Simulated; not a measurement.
# The complex V_S-H in MgS (F-43m) at charge +1

Wanted: the geometry of V_S-H at charge +1 in MgS (F-43m), and the states that it brings. We take a cell of 54 host atoms with 1 S taken out and 1 H put in.

Calculated with an electronic-structure code; plane-wave PAW DFT, r2SCAN; relaxation and single points of a defect supercell at fixed charge in a uniform background.

## Step 1: Set-up

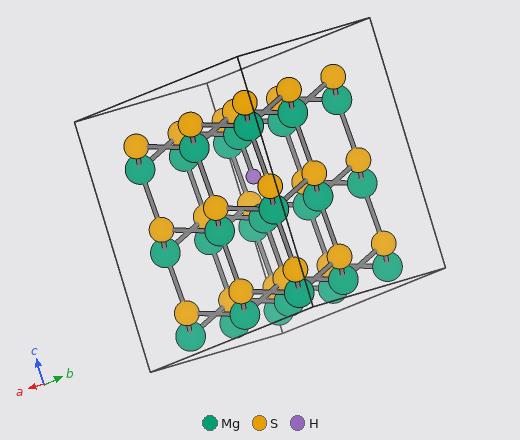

The cell as given, slightly off an axis (magnesium teal, sulfur orange, hydrogen purple).

The cell holds 54 atoms: 27 Mg, 26 S and 1 H. Cell: a = 12.014 Å, b = 12.014 Å, c = 12.014 Å, α = 60.0°, β = 60.0°, γ = 60.0°. It derives from MgS (space group F-43m). Nearest the centre at fractional (0.417, 0.417, 0.417): H54 at 0.75 Å, Mg44 at 2.45 Å, Mg32 at 2.45 Å, Mg28 at 2.45 Å, Mg27 at 2.45 Å, S43 at 4.00 Å, S31 at 4.00 Å, S29 at 4.00 Å. The cell carries charge +1.

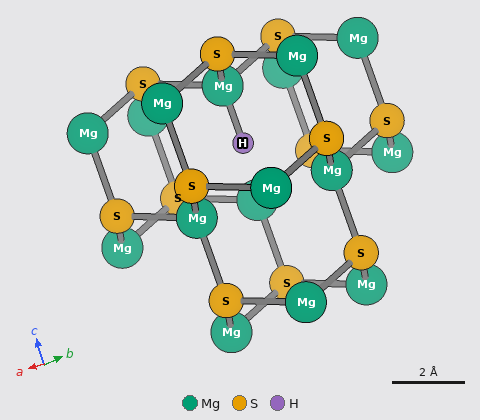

The atoms within 5 Å of the centre.

Screening for the image-charge correction: ε∞ = 4.14, ε0 = 6.73, computed on the host (DFPT, PBEsol, on the r2SCAN cell), and a cell off the functional's own equilibrium shifts the ionic part.

The cell's shortest repeat is 12.0 Å.

## Step 2: Relaxation, r2SCAN

Random displacements of about 0.05 Å break the site symmetry at the start, so that the relaxation can reach a distorted minimum if there is one. Forces are taken at one point at (¼, ¼, ¼). The cell holds 1 electron fewer than the neutral one, with a uniform background that keeps it neutral on the whole.

The input, qp1.relax/input.yaml:

```yaml
crystal:
  lattice:
    - [0.0, 8.49516063, 8.49516063]
    - [8.49516063, 0.0, 8.49516063]
    - [8.49516063, 8.49516063, 0.0]
  atoms:
    - { symbol: Mg, position: [0.0, 0.0, 0.0] }
    - { symbol: S, position: [0.08333333, 0.08333333, 0.08333333] }
    - { symbol: Mg, position: [0.0, 0.0, 0.33333333] }
    - { symbol: S, position: [0.08333333, 0.08333333, 0.41666667] }
    - { symbol: Mg, position: [0.0, 0.0, 0.66666667] }
    - { symbol: S, position: [0.08333333, 0.08333333, 0.75] }
    - { symbol: Mg, position: [0.0, 0.33333333, 0.0] }
    - { symbol: S, position: [0.08333333, 0.41666667, 0.08333333] }
    - { symbol: Mg, position: [0.0, 0.33333333, 0.33333333] }
    - { symbol: S, position: [0.08333333, 0.41666667, 0.41666667] }
    - { symbol: Mg, position: [0.0, 0.33333333, 0.66666667] }
    - { symbol: S, position: [0.08333333, 0.41666667, 0.75] }
    - { symbol: Mg, position: [0.0, 0.66666667, 0.0] }
    - { symbol: S, position: [0.08333333, 0.75, 0.08333333] }
    - { symbol: Mg, position: [0.0, 0.66666667, 0.33333333] }
    - { symbol: S, position: [0.08333333, 0.75, 0.41666667] }
    - { symbol: Mg, position: [0.0, 0.66666667, 0.66666667] }
    - { symbol: S, position: [0.08333333, 0.75, 0.75] }
    - { symbol: Mg, position: [0.33333333, 0.0, 0.0] }
    - { symbol: S, position: [0.41666667, 0.08333333, 0.08333333] }
    - { symbol: Mg, position: [0.33333333, 0.0, 0.33333333] }
    - { symbol: S, position: [0.41666667, 0.08333333, 0.41666667] }
    - { symbol: Mg, position: [0.33333333, 0.0, 0.66666667] }
    - { symbol: S, position: [0.41666667, 0.08333333, 0.75] }
    - { symbol: Mg, position: [0.33333333, 0.33333333, 0.0] }
    - { symbol: S, position: [0.41666667, 0.41666667, 0.08333333] }
    - { symbol: Mg, position: [0.33333333, 0.33333333, 0.33333333] }
    - { symbol: Mg, position: [0.33333333, 0.33333333, 0.66666667] }
    - { symbol: S, position: [0.41666667, 0.41666667, 0.75] }
    - { symbol: Mg, position: [0.33333333, 0.66666667, 0.0] }
    - { symbol: S, position: [0.41666667, 0.75, 0.08333333] }
    - { symbol: Mg, position: [0.33333333, 0.66666667, 0.33333333] }
    - { symbol: S, position: [0.41666667, 0.75, 0.41666667] }
    - { symbol: Mg, position: [0.33333333, 0.66666667, 0.66666667] }
    - { symbol: S, position: [0.41666667, 0.75, 0.75] }
    - { symbol: Mg, position: [0.66666667, 0.0, 0.0] }
    - { symbol: S, position: [0.75, 0.08333333, 0.08333333] }
    - { symbol: Mg, position: [0.66666667, 0.0, 0.33333333] }
    - { symbol: S, position: [0.75, 0.08333333, 0.41666667] }
    - { symbol: Mg, position: [0.66666667, 0.0, 0.66666667] }
    - { symbol: S, position: [0.75, 0.08333333, 0.75] }
    - { symbol: Mg, position: [0.66666667, 0.33333333, 0.0] }
    - { symbol: S, position: [0.75, 0.41666667, 0.08333333] }
    - { symbol: Mg, position: [0.66666667, 0.33333333, 0.33333333] }
    - { symbol: S, position: [0.75, 0.41666667, 0.41666667] }
    - { symbol: Mg, position: [0.66666667, 0.33333333, 0.66666667] }
    - { symbol: S, position: [0.75, 0.41666667, 0.75] }
    - { symbol: Mg, position: [0.66666667, 0.66666667, 0.0] }
    - { symbol: S, position: [0.75, 0.75, 0.08333333] }
    - { symbol: Mg, position: [0.66666667, 0.66666667, 0.33333333] }
    - { symbol: S, position: [0.75, 0.75, 0.41666667] }
    - { symbol: Mg, position: [0.66666667, 0.66666667, 0.66666667] }
    - { symbol: S, position: [0.75, 0.75, 0.75] }
    - { symbol: H, position: [0.391223, 0.391223, 0.492998] }
  host:
    repeats: [3, 3, 3]
    atoms:
      - { symbol: Mg, position: [0.0, 0.0, 0.0] }
      - { symbol: S, position: [0.25, 0.25, 0.25] }
total_charge: 1
basis:
  ecutwfc: 500
  xc_grid: 2
hamiltonian:
  xc: r2scan
  pseudopotentials: { kind: paw, paw: { folder: soft_1 } }
kpoints:
  mp_grid: { grid: [1, 1, 1], shift: [0.25, 0.25, 0.25] }
scf:
  occupations: { method: fixed }
  max_iter: 100
output:
  forces: true
  charged_corrections:
    epsilon: 4.14
    static_epsilon: 6.73
    defect_position: [0.416667, 0.416667, 0.416667]
relax:
  f_tol: 0.02
  max_steps: 80
  random_displacement: { amplitude: 0.05, seed: 5631 }
checkpoint:
  write: "../qp1.relax.run"
  compress: false
  write_wavefunctions: true
  write_every: 100000
```

On the command line:

```
$ dft run input.yaml --threads 4 --pin off --max-ram 15073MiB --backend cpu --events-out ev --progress --plain --runs-dir out
```

Numbers of over 12 decimals in the logs are rounded to 6 here.

What it wrote:

```text
[... repeated set-up lines and file paths are left out, and long positions are rounded to six places ...]
Engine: dft, x86_64-unknown-linux-gnu
Pseudopotentials: kind: paw
Pseudopotential: Mg, paw, valence charge 10, recommended cutoff 500 eV (meta_gga), soft_1/Mg.paw
Pseudopotential: S, paw, valence charge 6, recommended cutoff 500 eV (meta_gga), soft_1/S.paw
Pseudopotential: H, paw, valence charge 1, recommended cutoff 500 eV (meta_gga), soft_1/H.paw
Functional definition: r2SCAN
  parameter k0 = 0.174
  parameter k1 = 0.065
  parameter a1 = 4.9479
  exchange = r2scan_x(k0 = k0, k1 = k1, a1 = a1)
  correlation = r2scan_c
Crystal: 54 atoms, lattice volume = 1226.153 Å³
Basis set: ecut = 500 eV, 30923 PW (Γ), exchange–correlation on 180×180×180 points (8 copies of the dense FFT grid, shifted against one another)
Bands: 267, of which v1, the nominal top of the filled ones, is band 213 counted from 1 (212 counted from 0)
Symmetry: 1 space group operations
k-points: 1
Non-local potential: Mg, projectors of the file, l = 0: 3, l = 1: 2, l = 2: 1
Non-local potential: S, projectors of the file, l = 0: 2, l = 1: 2, l = 2: 1
Non-local potential: H, projectors of the file, l = 0: 2, l = 1: 1
PAW form: soft (Blöchl's): semilocal exchange-correlation on the pseudo side does not see the compensation charge
PAW frozen core: Mg, regenerated for the run's functional (the file was generated under x = pbe(κ = 0.804, μ = 0.219515), c = pbe(β = 0.066725))
PAW frozen core: S, regenerated for the run's functional (the file was generated under x = pbe(κ = 0.804, μ = 0.219515), c = pbe(β = 0.066725))
PAW one-centre angular grid: Mg, 302 points (default); XC on 224 Gauss nodes
PAW one-centre angular grid: S, 302 points (default); XC on 160 Gauss nodes
PAW one-centre angular grid: H, 302 points (default); XC on 160 Gauss nodes
Initial density: superposition of atomic densities (chi_scale 0.1, normalization cell, long waves kept (reshape's long-wave potential 0.15 eV rms))
Initial wavefunctions: pseudopotential atomic-orbital guess
Functional: x = r2scan, c = r2scan; τ floored in thin density (d = 2e-4 eV/Å³)
SCF iter   1: F=—  HF=-75666.624490 eV  |F-HF|=—  |Δ(HF+E_count)|=         —  Δρ=4.43e-2  dr2=2.15e1  dr2_τ=4.01e-1  ethr=3.10e-3  ⟨swp⟩=5.0  Hψ=769  notcnv=0  defer=50
preconditioner: auto → Resta (q_TF=auto, 2.288 Å⁻¹)  ε∞=3.1  [insulator: Δε(μ)=3.750 eV  Ē_g=10.629 eV  n_scr=258 (ndim 8)  ℏωp=15.4 eV  f_vac=0.000  ε∞_Penn≈3.1]
SCF iter   2: F=—  HF=-75665.952274 eV  |F-HF|=—  |Δ(HF+E_count)|=   6.72e-1  Δρ=2.21e-2  dr2=6.11e0  dr2_τ=1.11e-1  ethr=3.10e-3  ⟨swp⟩=3.0  Hψ=501  notcnv=0  defer=51
SCF iter   3: F=—  HF=-75667.804517 eV  |F-HF|=—  |Δ(HF+E_count)|=    1.85e0  Δρ=4.11e-3  dr2=2.79e-1  dr2_τ=4.72e-3  ethr=1.43e-3  ⟨swp⟩=3.0  Hψ=302  notcnv=0  defer=52
SCF iter   4: F=—  HF=-75667.922820 eV  |F-HF|=—  |Δ(HF+E_count)|=   1.18e-1  Δρ=9.49e-4  dr2=9.69e-3  dr2_τ=2.17e-4  ethr=6.56e-5  ⟨swp⟩=3.0  Hψ=391  notcnv=0  defer=52
SCF iter   5: F=—  HF=-75667.929242 eV  |F-HF|=—  |Δ(HF+E_count)|=   6.42e-3  Δρ=1.68e-4  dr2=4.45e-4  dr2_τ=2.19e-5  ethr=2.28e-6  ⟨swp⟩=2.0  Hψ=333  notcnv=0  defer=52
SCF iter   6: F=—  HF=-75667.929496 eV  |F-HF|=—  |Δ(HF+E_count)|=   2.54e-4  Δρ=4.64e-5  dr2=2.72e-5  dr2_τ=1.63e-6  ethr=1.04e-7  ⟨swp⟩=2.0  Hψ=408  notcnv=0  defer=52
SCF iter   7: F=-75667.929503 eV  HF=-75667.929502 eV  |F-HF|=1.02e-6  |Δ(HF+E_count)|=   6.37e-6  Δρ=1.09e-5  dr2=1.70e-6  dr2_τ=6.14e-8  ethr=2.35e-9  ⟨swp⟩=4.0  Hψ=801  notcnv=0
SCF 1 converged in 7 iterations: F = -75667.929503 eV  dr2 = 1.70e-6
  greatest PAW one-centre occupation: 1.000 electrons in one spin orbital (limit 2), on the Mg atom at site 27 (counted from 0), in its partial waves of l = 0
relax step   1: F+E_penalty+E_count = -75667.92950314 eV  Δ(F+E_penalty+E_count) = +0.000e0 eV  max|allowed force component| = 1.494e0 eV/Å  Δτ_max = 0.0000 Å  (7 SCF iters, dr2 threshold 1.00e-5 eV, accepted)
[... the SCF cycles and remarks between the steps are left out from here to the last step ...]
relax step   2: F+E_penalty+E_count = -75668.84465723 eV  Δ(F+E_penalty+E_count) = -9.152e-1 eV  max|allowed force component| = 6.119e-1 eV/Å  Δτ_max = 0.1945 Å  (5 SCF iters, dr2 threshold 1.00e-4 eV, accepted)
relax step   3: F+E_penalty+E_count = -75669.07772957 eV  Δ(F+E_penalty+E_count) = -2.331e-1 eV  max|allowed force component| = 1.874e-1 eV/Å  Δτ_max = 0.1948 Å  (5 SCF iters, dr2 threshold 2.34e-5 eV, accepted)
relax step   4: F+E_penalty+E_count = -75669.10988538 eV  Δ(F+E_penalty+E_count) = -3.216e-2 eV  max|allowed force component| = 9.026e-2 eV/Å  Δτ_max = 0.1567 Å  (5 SCF iters, dr2 threshold 3.29e-6 eV, accepted)
relax step   5: F+E_penalty+E_count = -75669.12713173 eV  Δ(F+E_penalty+E_count) = -1.725e-2 eV  max|allowed force component| = 3.946e-2 eV/Å  Δτ_max = 0.1458 Å  (6 SCF iters, dr2 threshold 7.64e-7 eV, accepted)
relax step   6: F+E_penalty+E_count = -75669.13101808 eV  Δ(F+E_penalty+E_count) = -3.886e-3 eV  max|allowed force component| = 4.036e-2 eV/Å  Δτ_max = 0.0567 Å  (6 SCF iters, accepted)
relax step   7: F+E_penalty+E_count = -75669.14100860 eV  Δ(F+E_penalty+E_count) = -9.991e-3 eV  max|allowed force component| = 5.542e-2 eV/Å  Δτ_max = 0.0895 Å  (7 SCF iters, accepted)
relax step   8: F+E_penalty+E_count = -75669.14173873 eV  Δ(F+E_penalty+E_count) = -7.301e-4 eV  max|allowed force component| = 6.584e-2 eV/Å  Δτ_max = 0.0893 Å  (5 SCF iters, dr2 threshold 3.07e-6 eV, accepted)
relax step   9: F+E_penalty+E_count = -75669.14808702 eV  Δ(F+E_penalty+E_count) = -6.348e-3 eV  max|allowed force component| = 1.541e-2 eV/Å  Δτ_max = 0.0665 Å  (5 SCF iters, dr2 threshold 4.34e-6 eV, accepted)
relax step  10: F+E_penalty+E_count = -75669.14808717 eV  Δ(F+E_penalty+E_count) = -1.503e-7 eV  max|allowed force component| = 1.513e-2 eV/Å  Δτ_max = 0.0000 Å  (3 SCF iters, accepted)
relax step  11: F+E_penalty+E_count = -75669.12609227 eV  Δ(F+E_penalty+E_count) = +2.199e-2 eV  max|allowed force component| = 1.780e-1 eV/Å  Δτ_max = 0.1734 Å  (7 SCF iters, rejected (line search))
relax step  12: F+E_penalty+E_count = -75669.14827264 eV  Δ(F+E_penalty+E_count) = -1.855e-4 eV  max|allowed force component| = 2.229e-2 eV/Å  Δτ_max = 0.0303 Å  (7 SCF iters, accepted)
relax step  13: F+E_penalty+E_count = -75669.14895587 eV  Δ(F+E_penalty+E_count) = -6.832e-4 eV  max|allowed force component| = 7.238e-3 eV/Å  Δτ_max = 0.0339 Å  (5 SCF iters, dr2 threshold 4.79e-7 eV, accepted)
relax step  14: F+E_penalty+E_count = -75669.14895589 eV  Δ(F+E_penalty+E_count) = -2.226e-8 eV  max|allowed force component| = 7.219e-3 eV/Å  Δτ_max = 0.0000 Å  (2 SCF iters, accepted)
SCF iter   1: F=—  HF=-75669.146300 eV  |F-HF|=—  |Δ(HF+E_count)|=         —  Δρ=4.58e-4  dr2=1.48e-3  dr2_τ=3.14e-3  ethr=3.35e-6  ⟨swp⟩=6.0  Hψ=585  notcnv=0  defer=52
SCF iter   2: F=—  HF=-75669.148368 eV  |F-HF|=—  |Δ(HF+E_count)|=   2.07e-3  Δρ=2.50e-4  dr2=4.41e-4  dr2_τ=2.81e-5  ethr=3.48e-7  ⟨swp⟩=2.0  Hψ=499  notcnv=0  defer=52
SCF iter   3: F=—  HF=-75669.148532 eV  |F-HF|=—  |Δ(HF+E_count)|=   1.64e-4  Δρ=2.75e-5  dr2=4.37e-6  dr2_τ=4.81e-7  ethr=1.03e-7  ⟨swp⟩=2.0  Hψ=434  notcnv=0  defer=49
SCF iter   4: F=—  HF=-75669.149076 eV  |F-HF|=—  |Δ(HF+E_count)|=   5.43e-4  Δρ=9.47e-6  dr2=7.69e-7  dr2_τ=2.01e-8  ethr=1.02e-9  ⟨swp⟩=2.0  Hψ=431  notcnv=0  defer=47
SCF iter   5: F=-75669.149077 eV  HF=-75669.149077 eV  |F-HF|=1.77e-8  |Δ(HF+E_count)|=   8.51e-7  Δρ=1.68e-6  dr2=3.98e-8  dr2_τ=2.15e-9  ethr=2.35e-11  ⟨swp⟩=3.0  Hψ=982  notcnv=0
SCF 15 converged in 5 iterations: F = -75669.149077 eV  dr2 = 3.98e-8
relax step  15: F+E_penalty+E_count = -75669.14907654 eV  Δ(F+E_penalty+E_count) = -1.206e-4 eV  max|allowed force component| = 7.564e-3 eV/Å  Δτ_max = 0.0184 Å  (5 SCF iters, accepted)
NSCF: frozen V_eff on 1 k-points
the band table was solved once a step of the walk had ended and its energy, with any forces and stress, was formed, with the checks that follow a solve (1275 applications of the Hamiltonian). They found nothing against the state; [...]
iter 1 solved again at ethr=9.35e-12 eV; its pass at ethr=3.10e-3 eV (dr2=3.98e-8 eV) is discarded
SCF iter   1: F=—  HF=-75669.149077 eV  |F-HF|=—  |Δ(HF+E_count)|=         —  Δρ=1.68e-6  dr2=3.98e-8  dr2_τ=2.15e-9  ethr=9.35e-12  ⟨swp⟩=1.0  Hψ=745  notcnv=0
SCF iter   2: F=-75669.149077 eV  HF=-75669.149077 eV  |F-HF|=7.90e-9  |Δ(HF+E_count)|=   1.45e-8  Δρ=9.89e-7  dr2=1.66e-8  dr2_τ=1.23e-10  ethr=9.35e-12  ⟨swp⟩=3.0  Hψ=697  notcnv=0
SCF 16 converged in 2 iterations: F = -75669.149077 eV  dr2 = 1.66e-8
NSCF: frozen V_eff on 1 k-points
the band table was solved once a step of the walk had ended and its energy, with any forces and stress, was formed, with the checks that follow a solve (896 applications of the Hamiltonian). They found nothing against the state; [...]
SCF converged after 2 iterations
Free energy (F): -75669.149077 eV
Harris-Foulkes:  -75669.149077 eV  (|F-HF|=7.90e-9)
Internal energy: -75669.149077 eV  (E = F + TS)
E sigma→0 (E₀):  -75669.149077 eV
Fermi energy:    2.701380 eV
--- Per-component energies (eV) ---
  E_band       = -10518.909131
  E_kinetic    = 4668.136862
  E_local      = -53841.582494  (includes V_loc(G=0)·N_el)
  E_nonlocal   = 6156.086084
  E_hartree    = 18756.819037
  E_xc         = -2886.783081
  E_vxc        = -3325.563578  (∫ρ·V_xc dr)
  E_paw        = -24277.823038  (= ΣΔE_a)
  E_vpaw       = -1863.480400  (= ΣTr[D̂ρ^β])
  E_aug_tail   = -0.000623  (compensation charges beyond the density's cutoff)
  E_vtau       = 173.856614  (kinetic-family band-sum trace: ∫τ·v_τ [+ j·A + Jᵃ·Aᵃ] dr)
  E_ewald      = -24240.440270
  E_core_change = -3.561552  (= ΣΔE_core)
  E_smearing   = -0.000000  (= −TS)
  E_closure    = 0.000000  (closes the sum)
  E_deformation_potential = 10.281317  (in the stress; not in F)
  Σ components = -75669.149077   (vs F -75669.149077, Δ=0.00e0)
--- Forces (eV/Å), atoms counted from 1 ---
  atom   1  Mg    -0.00001095     0.00170250     0.00093094
  atom   2  S      0.00258673    -0.00214095     0.00397840
  [... 23 atoms left out ...]
  atom  26  S      0.00322203     0.00107386    -0.00174310
  atom  27  Mg     0.00048774    -0.00161908    -0.00030942
  atom  28  Mg     0.00400130    -0.00015967    -0.00273635
  atom  29  S     -0.00380665    -0.00217133     0.00082102
  [... 1 atom left out ...]
  atom  31  S     -0.00620229     0.00033824     0.00075505
  atom  32  Mg     0.00017222     0.00148975    -0.00040100
  [... 6 atoms left out ...]
  atom  39  S     -0.00018640    -0.00007436    -0.00243384
  [... 3 atoms left out ...]
  atom  43  S     -0.00073369    -0.00112674    -0.00114750
  atom  44  Mg    -0.00593888     0.00496951     0.00768586
  [... 9 atoms left out ...]
  atom  54  H      0.00478080    -0.00043278    -0.00123253
  max |Σ_I F_I| component: 9.64e-3 eV/Å
--- Charged-cell corrections in eV (Makov–Payne, q = +1.000 e, ε = 6.730) ---
  F (periodic)     = -75669.149077  (uncorrected; the corrections below are reported, never added to it)
  E_corr1          = +0.288690  (monopole, q²α_M/2εL)
  F Makov-Payne    = -75668.860387  (F + E_corr1; no measured alignment; for a localised charge, not one spread in a band: unchecked)
  no potential alignment in this run, which stands beside a crystal: run the host's input off dft write-host-input, and read the two finished runs by dft place-levels (neither reads a slab, a wire or a sheet, whose cell leaves a vacuum)
--- Band table (eV) ---
  k-point 0: bands = ["-74.4822", "-74.4788", "-74.1979", "-74.1938", [... 259 left out ...] "10.8291", "10.9724", "10.9789", "11.0533"]
--- Relaxed structure (15 steps of the walk, 14 accepted, 0 SCFs on fresh bases) ---
  F+E_penalty+E_count = -75669.14907654 eV   max|allowed force component| = 7.564e-3 eV/Å
  atoms:
    - { symbol: Mg, position: [-0.001038, -0.000235, 0.000821] }
    - { symbol: S, position: [0.082344, 0.083449, 0.084094] }
    [... 23 atoms left out ...]
    - { symbol: S, position: [0.417027, 0.417116, 0.081527] }
    - { symbol: Mg, position: [0.319998, 0.319674, 0.321400] }
    - { symbol: Mg, position: [0.344559, 0.333837, 0.655562] }
    - { symbol: S, position: [0.419055, 0.416739, 0.746637] }
    [... 1 atom left out ...]
    - { symbol: S, position: [0.417019, 0.749753, 0.082893] }
    - { symbol: Mg, position: [0.323451, 0.696276, 0.324861] }
    [... 6 atoms left out ...]
    - { symbol: S, position: [0.744923, 0.085141, 0.420359] }
    [... 3 atoms left out ...]
    - { symbol: S, position: [0.743652, 0.414594, 0.094134] }
    - { symbol: Mg, position: [0.653708, 0.333994, 0.346109] }
    [... 9 atoms left out ...]
    - { symbol: H, position: [0.441473, 0.394755, 0.442783] }
```

Elapsed: 6 min, on 4 threads of Intel Xeon Platinum 8259CL at 2.50GHz (Skylake/Cascade Lake), shared host; peak memory 2.9 GiB.

Step by step:

```csv
step,energy less that of the first step (eV),largest force component (eV/Å)
1,0.0000,1.4944
2,-0.9152,0.6119
3,-1.1482,0.1874
4,-1.1804,0.0903
5,-1.1976,0.0395
6,-1.2015,0.0404
7,-1.2115,0.0554
8,-1.2122,0.0658
9,-1.2186,0.0154
10,-1.2186,0.0151
11,-1.1966,0.1780
12,-1.2188,0.0223
13,-1.2195,0.0072
14,-1.2195,0.0072
15,-1.2196,0.0076
```

Relaxation step 11 was tried and not accepted.

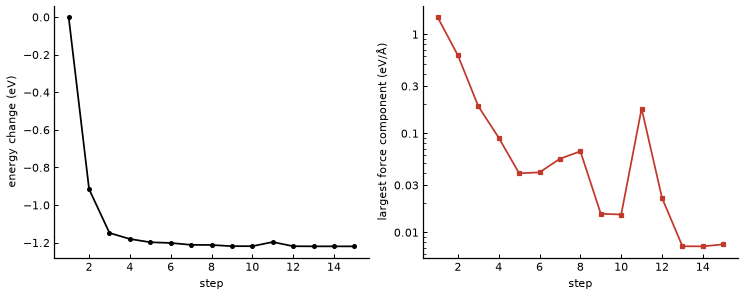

Energy and largest force along the relaxation.

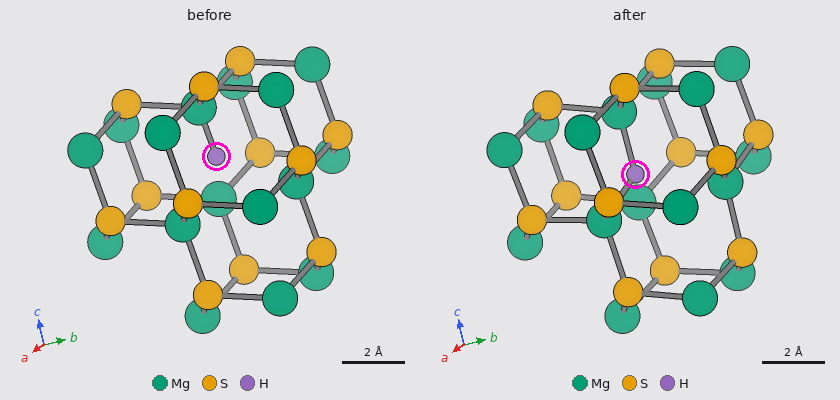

Before and after: the atoms that start within 5 Å of the centre. H54, which moves most, is ringed if it is among them.

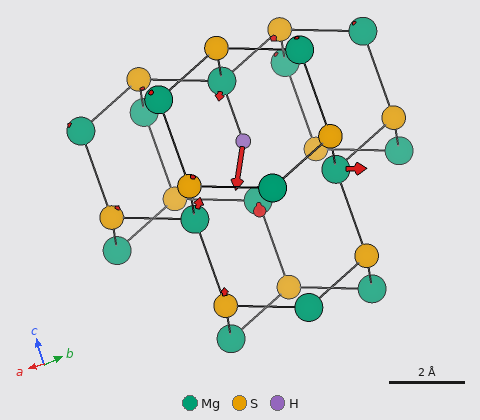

Displacements in the relaxation from the typed sites near the centre, exaggerated, the mean shift taken out; the longest in the cell stands for 0.60 Å.

The atoms that moved most (Å, from the sites as typed, ahead of the random displacement, the mean shift of all atoms taken out):

```csv
atom,dx,dy,dz,length
H54,-0.395,-0.002,0.456,0.603
Mg27,-0.216,-0.217,-0.230,0.383
Mg32,0.181,-0.159,0.167,0.293
Mg44,0.116,-0.004,-0.105,0.157
Mg28,-0.088,-0.002,0.099,0.133
S43,0.076,0.035,-0.072,0.111
S12,-0.057,0.036,0.060,0.090
Mg9,0.002,-0.042,-0.049,0.064
```

The largest force component ends at 0.0076 eV/Å, within the tolerance of 0.02 eV/Å. The energy fell by 1.22 eV, counted from the randomly displaced start.

Neighbours of the ideal centre at the end:

```csv
atom,distance (Å)
H54,0.435
Mg44,2.327
Mg28,2.345
Mg32,2.743
Mg27,2.834
S43,3.902
S12,3.921
S39,3.963
S45,3.969
S24,3.973
S29,3.979
S31,4.006
S33,4.010
S16,4.014
S22,4.020
S26,4.021
```

Neighbours of the added atoms: H54: Mg44 2.10, Mg28 2.10, Mg32 2.98 Å.

(Part 1 of 2 ends here.)

[Logs are printed without paths, hosts, clocks, repeated set-up lines and the standing remarks that a program may print on its own settings, such as how far it seeks lower states.]

[Hosts, paths, dates, database ids (printed as entryN), source tags and the programs' standing remarks are cut or masked in the printed files.]

[A defect's name tells the site on which it was built; relaxed atoms can leave that site.]

[For some hosts the program warned that the k-mesh of the response run may be too coarse for force constants and the static dielectric constant; such warnings are not shown here.]
